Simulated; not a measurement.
# Electron bands of CsPbBr₃

CsPbBr₃ (space group Pm3̄m, No. 221), with a = 5.949 Å. The bands below were computed with PBE (a plane-wave cutoff of 420 eV and 4 × 4 × 4 k-points). Dots are the computed points. Zero is the top of the valence band.

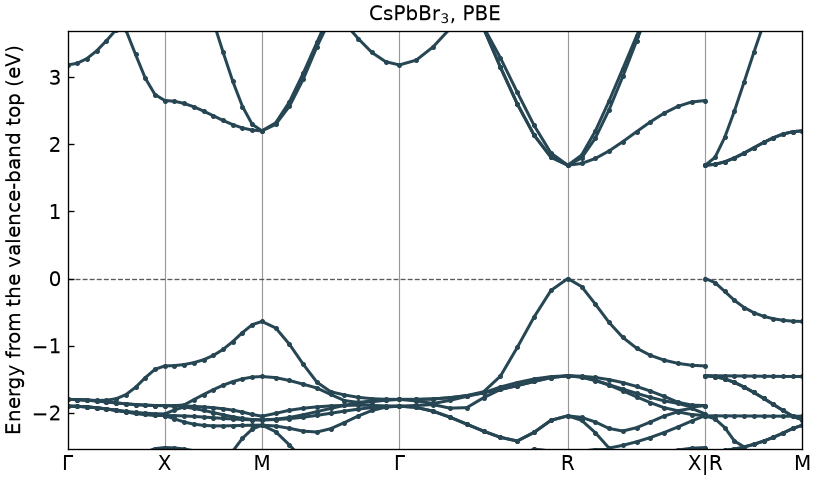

Both band edges lie at R on this path. The smallest gap on the path, 1.69 eV, is a vertical one to within 0.01 eV. PBE as a rule gives too small a gap, so the measured one is probably larger. No spin–orbit coupling is included, which for Pb changes the bands noticeably.

| point | highest filled (eV) | lowest empty (eV) | difference (eV) |
| --- | --- | --- | --- |
| Γ | −1.80 | 3.18 | 4.98 |
| X | −1.30 | 2.65 | 3.96 |
| M | −0.64 | 2.20 | 2.84 |
| R | 0.00 | 1.69 | 1.69 |

Measured cost: 21 s on 1 × NVIDIA H100 80GB HBM3 (shared by up to 3 runs) with 4 threads of AMD EPYC 7R13 (Zen 3), shared host (SCF and bands, PBE, CsPbBr3, 5 atoms, k-mesh 4×4×4, cutoff 420 eV).
